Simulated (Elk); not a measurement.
## Does SrFeO3 carry moments in Elk?

Wanted: the moments of SrFeO3 and the energy gained by spin polarisation.

Method: PBE with U = 5.40 eV, J = 0.90 eV on Fe d; all-electron APW+lo, Dirac cores, scalar-relativistic bands, in Elk 11.2.3 (patched build).

The experiments to compare with:

For SrFeO3, cubic perovskite (floating-zone crystal annealed at 5 kbar oxygen, 2 K), “Neutron diffraction study of spin and charge ordering in SrFeO(3-delta)” (2012, arxiv:1207.0921) gives, by single-crystal neutron diffraction: moment (ordered Fe4+ moment in helical phase I) 2.96 ± 0.012 μB.

## Step 1: The structure

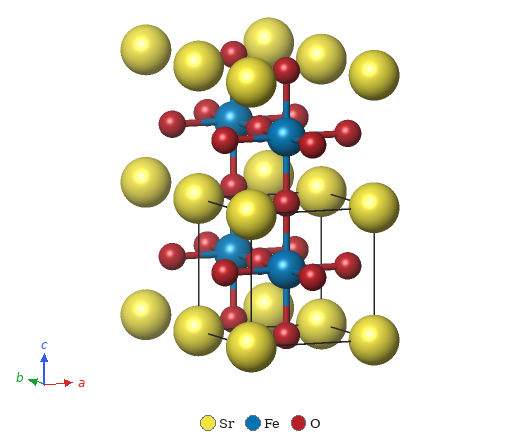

Start, viewed slightly off an axis; strontium yellow, iron blue, oxygen red. 1×2×2 cells are drawn. Some periodic images of atoms are drawn too.

The cell comes from a database of computed structures and need not be the stable phase.

## Step 2: Start 1: ferro +

Parallel moments need no larger cell; this start tests for a ferromagnetic state only. A Hubbard U of customary size acts on the open shell; it was not fitted to this crystal.

The last three numbers of an atom's line are a seed field in its sphere. It points against the wanted moment and shrinks by the factor reducebf each loop.

elk.in

```
tasks
  0

xctype
  20

reducebf
  0.6

epsengy
  1e-05

maxscl
  100

rgkmax
  7.0

nempty
  12

swidth
  0.003

lmaxi
  3

spinpol
  .true.

sppath
  './'

avec
  7.23540945153 0.00000000000 0.00000000000
  0.00000000000 7.23540945153 0.00000000000
  0.00000000000 0.00000000000 7.23540945153

atoms
  3
  'Sr.in'
  1
  0.0000000000 0.0000000000 0.0000000000   0.000000 0.000000 0.000000
  'Fe.in'
  1
  0.5000000000 0.5000000000 0.5000000000   0.000000 0.000000 -0.600000
  'O.in'
  3
  0.0000000000 0.5000000000 0.5000000000   0.000000 0.000000 0.000000
  0.5000000000 0.0000000000 0.5000000000   0.000000 0.000000 0.000000
  0.5000000000 0.5000000000 0.0000000000   0.000000 0.000000 0.000000

ngridk
  6 6 6

dft+u
  1 1
  2 2 0.198446 0.033074
```

Run with:

```sh
$ OMP_NUM_THREADS=4 elk
```

Numbers of over 12 decimals in the logs are rounded to 6 here.

Output:

```text
Warning(gndstate): forces or DFT+U at lmaxo under 8 : 6
  [figures from our tests cut]: type lmaxo 8 and lmaxapw 10

--- INFO.OUT ---
┌─────────────────────────┐
│ Elk code version 11.2.3 │
└─────────────────────────┘

All units are atomic (Hartree, Bohr, etc.)

┌─────────────────────────────────────────────────┐
│ Ground-state run starting from atomic densities │
└─────────────────────────────────────────────────┘

Lattice vectors :
   7.235409452       0.000000000       0.000000000
   0.000000000       7.235409452       0.000000000
   0.000000000       0.000000000       7.235409452

Reciprocal lattice vectors :
  0.8683938828       0.000000000       0.000000000
   0.000000000      0.8683938828       0.000000000
   0.000000000       0.000000000      0.8683938828

Unit cell volume      :    378.7820050
Brillouin zone volume :   0.6548627183

Muffin-tin inner radius fraction :   0.1000000000E-01

Nuclei treated as point charges

Species : 1 (Sr)
 parameters loaded from : Sr.in
 name : strontium
 nuclear charge    :   -38.00000000
 electronic charge :    38.00000000
 atomic mass :    159721.4892
 muffin-tin radius :    2.600000000
 number of radial points in muffin-tin :   1193
 inner part over the whole radius :   0.9909106339E-02
 number on inner part of muffin-tin    :    847
 approximate nuclear radius :   0.8067967193E-04
 number of mesh points to nuclear radius :    415
 atomic positions (lattice), magnetic fields (Cartesian) :
  1 :   0.00000000  0.00000000  0.00000000    0.00000000  0.00000000  0.00000000

Species : 2 (Fe)
 parameters loaded from : Fe.in
 name : iron
 nuclear charge    :   -26.00000000
 electronic charge :    26.00000000
 atomic mass :    101799.2075
 muffin-tin radius :    2.038688415
 number of radial points in muffin-tin :    993
 inner part over the whole radius :   0.9910363824E-02
 number on inner part of muffin-tin    :    697
 approximate nuclear radius :   0.7160107270E-04
 number of mesh points to nuclear radius :    335
 atomic positions (lattice), magnetic fields (Cartesian) :
  1 :   0.50000000  0.50000000  0.50000000    0.00000000  0.00000000 -0.60000000

Species : 3 (O)
 parameters loaded from : O.in
 name : oxygen
 nuclear charge    :   -8.000000000
 electronic charge :    8.000000000
 atomic mass :    29165.12205
 muffin-tin radius :    1.529016311
 number of radial points in muffin-tin :    593
 inner part over the whole radius :   0.9975473927E-02
 number on inner part of muffin-tin    :    406
 approximate nuclear radius :   0.5115538663E-04
 number of mesh points to nuclear radius :    175
 atomic positions (lattice), magnetic fields (Cartesian) :
  1 :   0.00000000  0.50000000  0.50000000    0.00000000  0.00000000  0.00000000
  2 :   0.50000000  0.00000000  0.50000000    0.00000000  0.00000000  0.00000000
  3 :   0.50000000  0.50000000  0.00000000    0.00000000  0.00000000  0.00000000

Total number of atoms per unit cell :    5
Total muffin-tin volume :    154.0357206
 ratio of muffin-tin to unit cell volume :   0.4066606083

Spin treatment :
 spin-polarised
 global magnetic field (Cartesian) :    0.000000000       0.000000000       0.000000000
 collinear magnetisation in z-direction

Number of Bravais lattice symmetries :   48
Number of crystal symmetries         :   48
Crystal has inversion symmetry
Real symmetric eigensolver will be used

k-point grid :      6     6     6
k-point offset :    0.000000000       0.000000000       0.000000000
k-point set is reduced with full crystal symmetry group
Total number of k-points :       20

Muffin-tin radius times maximum |G+k| :    7.000000000
 using average radius
Maximum |G+k| for APW functions       :    3.793734710
Maximum (1/2)|G+k|²                   :    7.196211524
Maximum |G| for potential and density :    12.00000000
Constant for pseudocharge density :    8
 order of it for each species :   15  15  15
 order of it for pair densities of each species (exact exchange by exxq0 0: 15) :   15  12   5
Radial integration step length :    1

G-vector grid sizes :     28    28    28
Number of G-vectors :    11067

Maximum angular momentum used for
 APW functions            :    8
 outer part of muffin-tin :    6
 inner part of muffin-tin :    3

Total nuclear charge    :   -88.00000000
Total core charge       :    44.00000000
Total valence charge    :    44.00000000
Total excess charge     :    0.000000000
Total electronic charge :    88.00000000

Effective Wigner radius, rₛ :    1.009111957

Number of empty states         :     60
Total number of valence states :    166
Total number of core states    :     44

Third-order local-orbitals added for an l without core states : T
Total number of local-orbitals :     55

Exchange-correlation functional :     20     0     0
 Perdew-Burke-Ernzerhof, Phys. Rev. Lett. 77, 3865 (1996)
 gradient requirement :    1
 generalised gradient approximation (GGA)

DFT+U calculation
 fully localised limit (FLL)
 see Phys. Rev. B 52, R5467 (1995)
 species : 2 (Fe), l = 2, U =   0.19844600, J =   0.03307400

Smearing type :    3
 Fermi-Dirac
Smearing width :   0.3000000000E-02
Effective electronic temperature (K) :    947.3250744

Mixing type :    3
 Broyden mixing, J. Phys. A: Math. Gen. 17, L317 (1984)

Kohn-Sham potential initialised from atomic data

┌──────────────────────────────┐
│ Self-consistent loop started │
└──────────────────────────────┘

┌─────────────────┐
│ Loop number : 1 │
└─────────────────┘

Energies :
 Fermi                       :     0.172789
 sum of occupied eigenvalues :     -2727.6993009289
 electron kinetic            :      4785.9716462582
 core electron kinetic       :      4553.6182051186
 Coulomb                     :     -9278.2985810321
 Coulomb potential           :     -7274.7581754246
 nuclear-nuclear             :     -659.97597515106
 electron-nuclear            :     -9977.5458914936
 Hartree                     :      1359.2232856126
 Madelung                    :     -5640.9194933198
 xc potential                :     -238.73517504541
 xc effective B-field        :    -0.240853
 external B-field            :      0.000000
 exchange                    :     -182.89756455310
 correlation                 :     -3.907298
 DFT+U                       :     0.266087
 electron entropic           :    -0.12658925273447E-02
 total energy                :     -4678.8669764492
 (external B-field energy excluded from total)

Density of states at Fermi energy :    44.11541927
 (states/Hartree/unit cell)

Estimated indirect band gap :   0.7445146014E-02
 from k-point 4 to k-point 14
Estimated direct band gap   :   0.1097829255E-01
 at k-point 3

Charges :
 core                        :    44.00000000
[...]
atom 3                    :   0.5812035760E-01
 total in muffin-tins        :    3.449201792
 total moment                :    3.666320178

┌─────────────────┐
│ Loop number : 2 │
└─────────────────┘

Energies :
 Fermi                       :     0.175115
 sum of occupied eigenvalues :     -2727.8990806738
 electron kinetic            :      4782.6165977089
 core electron kinetic       :      4551.1910475907
 Coulomb                     :     -9278.7840569253
 Coulomb potential           :     -7274.7986562367
 nuclear-nuclear             :     -659.97597515106
 electron-nuclear            :     -9978.4701988998
 Hartree                     :      1359.6621171255
 Madelung                    :     -5641.3847288070
 xc potential                :     -235.14824753564
 xc effective B-field        :    -0.304261
 external B-field            :      0.000000
 exchange                    :     -182.98693120912
 correlation                 :     -3.903271
 DFT+U                       :     0.282903
 electron entropic           :    -0.43751757037353E-03
 total energy                :     -4682.7751954725
 (external B-field energy excluded from total)

Density of states at Fermi energy :    13.57994534
 (states/Hartree/unit cell)

Estimated indirect band gap :   0.9675400101E-02
 from k-point 16 to k-point 4
Estimated direct band gap   :   0.3598866308E-01
 at k-point 12

Charges :
 core                        :    44.00000000
 valence                     :    44.00000000
 interstitial                :    6.878837885
 muffin-tins (core leakage)
  species : 1 (Sr)
   atom 1                    :    35.92502731     (  0.2925692268E-04)
  species : 2 (Fe)
   atom 1                    :    22.90636971     ( -0.2164177193E-06)
  species : 3 (O)
   atom 1                    :    7.429921699     ( -0.9052974370E-08)
   atom 2                    :    7.429921699     ( -0.9052974370E-08)
   atom 3                    :    7.429921699     ( -0.9052974370E-08)
 total in muffin-tins        :    81.12116212
 total calculated charge     :    87.99952852
 total charge                :    88.00000000
 error                       :   0.4714750422E-03

Moments :
 interstitial                :   0.2137055810
 muffin-tins
  species : 1 (Sr)
   atom 1                    :   0.4451883743E-02
  species : 2 (Fe)
   atom 1                    :    3.675374406
  species : 3 (O)
   atom 1                    :   0.3546160122E-01
   atom 2                    :   0.3546160122E-01
   atom 3                    :   0.3546160122E-01
 total in muffin-tins        :    3.786211094
 total moment                :    3.999916675

RMS change in Kohn-Sham potential (target) :    2.913169132     (  0.1000000000E-05)
Absolute change in total energy (target)   :    3.908219023     (  0.1000000000E-04)

[... loops 3 to 22 left out ...]

┌──────────────────┐
│ Loop number : 23 │
└──────────────────┘

Energies :
 Fermi                       :     0.251978
 sum of occupied eigenvalues :     -2717.9605343165
 electron kinetic            :      4790.8547225779
 core electron kinetic       :      4552.9565260928
 Coulomb                     :     -9282.7132493205
 Coulomb potential           :     -7265.9519034327
 nuclear-nuclear             :     -659.97597515106
 electron-nuclear            :     -9994.9918871337
 Hartree                     :      1372.2546129643
 Madelung                    :     -5649.7372976041
 xc potential                :     -242.56071181774
 xc effective B-field        :    -0.302641
 external B-field            :      0.000000
 exchange                    :     -183.00866568482
 correlation                 :     -3.927702
 DFT+U                       :     0.353757
 electron entropic           :    -0.55173816036214E-03
 total energy                :     -4678.4416885788
 (external B-field energy excluded from total)

Density of states at Fermi energy :    15.32520911
 (states/Hartree/unit cell)

Estimated indirect band gap :   0.8970658041E-02
 from k-point 20 to k-point 6
Estimated direct band gap   :   0.2958706789E-01
 at k-point 12

Charges :
 core                        :    44.00000000
 valence                     :    44.00000000
 interstitial                :    7.193904937
 muffin-tins (core leakage)
  species : 1 (Sr)
   atom 1                    :    36.03329129     (  0.2842346150E-04)
  species : 2 (Fe)
   atom 1                    :    23.95523286     ( -0.2164204052E-06)
  species : 3 (O)
   atom 1                    :    6.939190304     ( -0.2375195596E-08)
   atom 2                    :    6.939190304     ( -0.2375195596E-08)
   atom 3                    :    6.939190304     ( -0.2375195596E-08)
 total in muffin-tins        :    80.80609506
 total calculated charge     :    87.99968323
 total charge                :    88.00000000
 error                       :   0.3167700971E-03

Moments :
 interstitial                :   0.1446876047
 muffin-tins
  species : 1 (Sr)
   atom 1                    :   0.7830192272E-02
  species : 2 (Fe)
   atom 1                    :    3.696373464
  species : 3 (O)
   atom 1                    :   0.7382847076E-01
   atom 2                    :   0.7382847076E-01
   atom 3                    :   0.7382847076E-01
 total in muffin-tins        :    3.925689069
 total moment                :    4.070376674

RMS change in Kohn-Sham potential (target) :   0.5893289821E-06 (  0.1000000000E-05)
Absolute change in total energy (target)   :   0.5226191206E-05 (  0.1000000000E-04)

Convergence targets achieved

┌──────────────────┐
│ Loop number : 24 │
└──────────────────┘

Energies :
 Fermi                       :     0.251978
 sum of occupied eigenvalues :     -2717.9605438864
 electron kinetic            :      4790.8547281287
 core electron kinetic       :      4552.9565215180
 Coulomb                     :     -9282.7132639415
 Coulomb potential           :     -7265.9518952096
 nuclear-nuclear             :     -659.97597515106
 electron-nuclear            :     -9994.9919248652
 Hartree                     :      1372.2546360748
 Madelung                    :     -5649.7373163367
 xc potential                :     -242.56073687322
 xc effective B-field        :    -0.302640
 external B-field            :      0.000000
 exchange                    :     -183.00866627782
 correlation                 :     -3.927702
 DFT+U                       :     0.353757
 electron entropic           :    -0.55173790176982E-03
 total energy                :     -4678.4416983916
 (external B-field energy excluded from total)

Density of states at Fermi energy :    15.32516252
 (states/Hartree/unit cell)

Estimated indirect band gap :   0.8970872522E-02
 from k-point 20 to k-point 6
Estimated direct band gap   :   0.2958708886E-01
 at k-point 12

Charges :
 core                        :    44.00000000
 valence                     :    44.00000000
 interstitial                :    7.193904370
 muffin-tins (core leakage)
  species : 1 (Sr)
   atom 1                    :    36.03329124     (  0.2842346304E-04)
  species : 2 (Fe)
   atom 1                    :    23.95523432     ( -0.2164206130E-06)
  species : 3 (O)
   atom 1                    :    6.939190023     ( -0.2375478481E-08)
   atom 2                    :    6.939190023     ( -0.2375478481E-08)
   atom 3                    :    6.939190023     ( -0.2375478481E-08)
 total in muffin-tins        :    80.80609563
 total calculated charge     :    87.99968323
 total charge                :    88.00000000
 error                       :   0.3167698795E-03

Moments :
 interstitial                :   0.1446887758
 muffin-tins
  species : 1 (Sr)
   atom 1                    :   0.7830380114E-02
  species : 2 (Fe)
   atom 1                    :    3.696368097
  species : 3 (O)
   atom 1                    :   0.7382926957E-01
   atom 2                    :   0.7382926957E-01
   atom 3                    :   0.7382926957E-01
 total in muffin-tins        :    3.925686285
 total moment                :    4.070375061

┌──────────────────────────────┐
│ Self-consistent loop stopped │
└──────────────────────────────┘

Warning : forces or DFT+U at lmaxo under 8 : 6

Wrote STATE.OUT
```

It took 2.4 min on 4 threads of Arm Neoverse V2, shared host; peak memory 0.4 GiB; 8.8 min of CPU time.

Spin moment in the muffin-tin sphere by atom:

| atom | spin moment in the muffin-tin sphere (μB) |
| --- | --- |
| Sr1 | 0.01 |
| Fe2 | 3.70 |
| O3 | 0.07 |
| O4 | 0.07 |
| O5 | 0.07 |

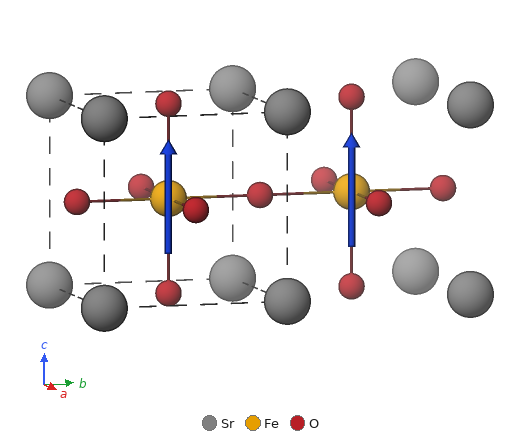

Spin moment in the muffin-tin sphere as arrows, the longest 3.70 μB. Up and down stand for the sign. Arrows give size and sign along the axis of quantisation, drawn up and down the page. 1×2×1 cells are drawn. Some periodic images of atoms are drawn too.

Read from the output:

```yaml
density_of_states_at_the_fermi_level: 0.5632 states/eV/cell
moment_between_the_spheres: 0.1447 μB
magnetization: 4.070 μB
final_state: ferromagnetic
```

After 24 cycles the largest moment stands at 3.70 μB.

[end of part 1 of 2]

[Logs and program files are shortened in this print: banners, set-up blocks, solver, clock and traceback lines can be left out without a mark of their own.]

[Logs are printed without paths, hosts, clocks, repeated set-up lines and the standing remarks that a program may print on its own settings, such as how far it seeks lower states.]

[Hosts, paths, dates, database ids (printed as entryN), source tags and the programs' standing remarks are cut or masked in the printed files.]

[Where a cell is said to come from a database of computed structures, the database is the Materials Project.]
